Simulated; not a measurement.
# GaS (P6_3/mmc): the dielectric response by several routes, part 2 of 2

Aim: the electronic dielectric constant of GaS (P6_3/mmc) by perturbation theory, a sum over states and the RPA step of G0W0.

Linear response on PBE, plane waves, PAW. Known limits of the many-body steps: not at the basis limit; no spin-orbit coupling.

So far. Step 2 (Response to a homogeneous field): One over ε∞ averages 0.16, under the quarter of exact exchange in PBE0, which by this rule of thumb may open the gap too far. Step 3 (Independent-particle spectrum): The sum gives ε∞ = 7.52 and 7.64 without local fields.

### Step 3. Independent-particle spectrum (continued)

Level of this step: independent-particle optics on PBE, plane waves, PAW.

The loss function has structure finer than the step of the table below, so its rows give means over 1 eV, whole bins alone (the curve runs from 0 to 25 eV). Peaks (eV: height): xx=yy 16.7: 3.51, 18.0: 3.35, 20.3: 2.77; zz 18.2: 3.03, 20.2: 3.76.

Independent particles, no local fields, Gaussian width 0.2 eV. Loss function against photon energy; means over each step:

```csv
photon energy (eV),xx=yy,zz
1,0,8.0e-5
2,1.8e-4,0.00944
3,0.00836,0.0175
4,0.0300,0.0628
5,0.0409,0.131
6,0.101,0.118
7,0.109,0.129
8,0.122,0.146
9,0.182,0.332
10,0.245,0.325
11,0.307,0.341
12,0.379,0.399
13,0.555,0.554
14,0.890,0.751
15,1.58,1.07
16,2.37,1.89
17,3.18,2.47
18,3.04,2.77
19,1.77,1.92
20,2.16,2.77
21,1.36,1.72
22,0.990,0.959
23,0.702,0.639
24,0.450,0.499
```

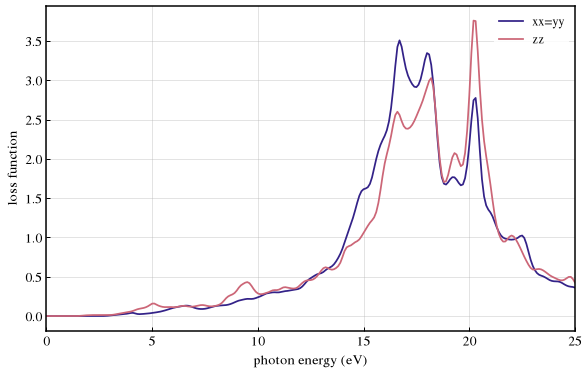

Loss function against photon energy.

Independent particles, no local fields, Gaussian width 0.2 eV. ε₁ against photon energy:

```csv
photon energy (eV),xx=yy,zz
0,7.48,7.61
2,8.72,9.44
4,11.7,6.54
6,-2.43,2.73
8,-3.84,-3.71
10,-2.09,-0.475
12,-1.33,-1.25
14,-0.573,-0.665
16,-0.147,-0.212
18,0.0987,0.0655
20,0.189,0.0512
22,0.398,0.374
24,0.498,0.495
```

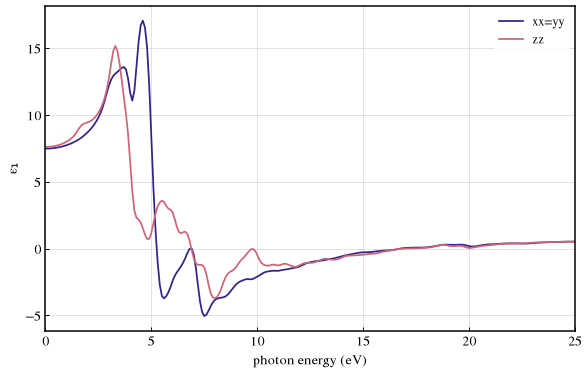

ε₁, plotted against photon energy.

### Step 4. RPA screening from the G0W0 run

G0W0 replaces the xc potential by the self-energy, built once from these orbitals. Only a window of levels is corrected, while the sums run over the empty bands that the input names.

This step: G0W0 on PBE, plane waves, PAW.

input.yaml

```yaml
crystal:
  lattice:
    - [3.585, 0.0, 0.0]
    - [-1.7925, 3.1047010726, 0.0]
    - [0.0, 0.0, 15.5]
  atoms:
    - { symbol: Ga, position: [0.3333333333, 0.6666666667, 0.17] }
    - { symbol: Ga, position: [0.6666666667, 0.3333333333, 0.67] }
    - { symbol: Ga, position: [0.3333333333, 0.6666666667, 0.33] }
    - { symbol: Ga, position: [0.6666666667, 0.3333333333, 0.83] }
    - { symbol: S, position: [0.3333333333, 0.6666666667, 0.6] }
    - { symbol: S, position: [0.6666666667, 0.3333333333, 0.1] }
    - { symbol: S, position: [0.3333333333, 0.6666666667, 0.9] }
    - { symbol: S, position: [0.6666666667, 0.3333333333, 0.4] }
kpoints:
  mp_grid: { grid: [6, 6, 2] }
hamiltonian:
  xc: pbe
scf:
  occupations: { method: fixed }
gw:
  n_empty_bands: 1278
  ecut_chi: 220.0
  qp_bands: [v2, c2]
  qp_kpoints: band_edges
  screening: { model: contour_deformation }
```

The run is started by

```bash
$ dft run input.yaml --threads 3 --pin off --max-ram 64512MiB --backend cuda --events-out ev --progress --plain --runs-dir out --devices 1 --max-vram 24GiB  # rebuilt from the run's record
```

Numbers of over 12 decimals in the logs are rounded to 6 here.

Output:

```text
GPUs: using 1 of 1 available (devices: 1).
[...]
GPU FFT provider: cuFFT
GPU libraries: cuBLAS 13.8.2, cuFFT 12.4.0, cuSOLVER 12.3.4
Crystal: 8 atoms, lattice volume = 172.520 Å³
Basis set: ecut = 420 eV, 3333 PW (Γ)
Bands: 46, of which v1, the nominal top of the filled ones, is band 38 counted from 1 (37 counted from 0)
Symmetry: 24 space group operations
[...]
k-points: 14 of 72
[...]
1    40      8.4362   -10.8221    -4.1219   -15.1455  0.7818     8.6382     8.6378  root
[...]
13    37      4.5171   -16.6499     1.6206   -14.0947  0.7597     3.5682     3.5826  root
    13    38      4.5171   -16.6499     1.6206   -14.0947  0.7597     3.5682     3.5826  root
    13    39      8.3517    -7.2154    -3.6547   -10.9147  0.7921     8.3962     8.3962  root
    13    40      8.3517    -7.2154    -3.6547   -10.9147  0.7921     8.3962     8.3962  root
[key lines of the parts left out:]
SCF converged after 6 iterations
Free energy (F): -18745.455248 eV
Fermi energy:    6.352174 eV
```

Wall time 85 s (1 × NVIDIA H100 80GB HBM3 (shared by 3 runs) with 3 threads of AMD EPYC 7R13 (Zen 3), shared host); peak memory 5.7 GiB; 2.8 min of CPU time.

Numbers from this step:

| Quantity | Value |
| --- | --- |
| bands summed | 1316 |
| RPA ε∞ on this mesh (eigenvalues) | 5.329, 6.815, 6.815 |
| plane waves in the screening matrix | 1327 |
| G0W0 gap on the mesh | 2.458 eV |
| k of the valence top | 0, 0, 0 |
| k of the conduction bottom | 0, -0.5, 0 |
| starting gap on the mesh | 1.576 eV |
| least direct G0W0 gap on the computed points | 2.663 eV |

The gap on the mesh goes from 1.58 eV to 2.46 eV, a correction of +0.88 eV. Between the two edge states, bare exchange in place of the xc potential would open the gap by 5.72 eV, and correlation takes back 4.84 eV.

Mean over the mesh in bins of 0.25 1/Å. Static inverse dielectric function, diagonal against length of q+G:

```csv
length of q+G (Å⁻¹),"static inverse dielectric function, diagonal"
0.30,0.190
0.74,0.28
0.99,0.350
1.52,0.503
2.01,0.629
2.50,0.731
2.75,0.771
3.26,0.836
3.75,0.885
4.00,0.904
4.50,0.934
5.00,0.955
5.26,0.962
5.75,0.973
6.25,0.981
6.75,0.987
7.00,0.989
7.49,0.993
```

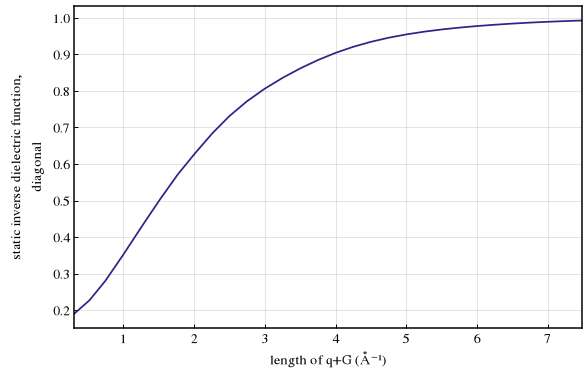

Static inverse dielectric function, diagonal against length of q+G.

### Step 5. The values together

Times are wall times on 1 × NVIDIA H100 80GB HBM3 (shared by 3 runs) with 3 threads of AMD EPYC 7R13 (Zen 3), shared host, good to a factor of about two.

```csv
method,mesh,"ε∞, low",middle,high,mean,time
perturbation theory (local fields and xc kernel),6×6×2 (response on 784 points),5.54,6.98,6.98,6.50,68 s
sum over states (no local fields),12×12×2,7.52,7.52,7.64,7.56,1.9 min
"RPA with local fields, on the GW mesh",6×6×2,5.33,6.81,6.81,6.32,85 s
```

### Step 6. Summary of results

- perturbation theory (local fields and xc kernel): 5.54, 6.98, 6.98
- sum over states (no local fields): 7.52, 7.52, 7.64
- RPA with local fields, on the GW mesh: 5.33, 6.81, 6.81

**Reading.** Mean Born effective charge: Ga1 1.84, S5 -1.84 e. The ε₂ (xx=yy) has its highest peak at 5 eV. The most distinct maxima of the loss function (xx=yy) lie at 16.7, 18.0 and 20.3 eV, the highest at 16.7 eV. The sum without local fields gives 7.56 in the mean against 6.50 by perturbation theory; local fields lower ε∞ and the xc kernel gives part of it back, though the sum also carries the error of its own mesh. The RPA values on the 6×6×2 mesh average 0.97 times those of perturbation theory (means 6.32 and 6.50, which can hide unlike anisotropies). Without the xc kernel RPA should lie a little lower, and the mean does, by little. PBE usually puts the gap too low, which tends to raise ε∞. Ions are clamped, so the lattice part of the static constant is not in these numbers.

[Paths, hosts, dates, memory and timing lines, banners, echoed tables and standing remarks are left out of the program output.]

[Logs are printed without paths, hosts, clocks, repeated set-up lines and the standing remarks that a program may print on its own settings, such as how far it seeks lower states.]

[Runs of the session that timed out or met a known fault of the program may be left out.]

[Cells called generated may have been cut or substituted from an entry of the Crystallography Open Database or the Materials Project.]

[Hosts, paths, dates, database ids (printed as entryN), source tags and the programs' standing remarks are cut or masked in the printed files.]
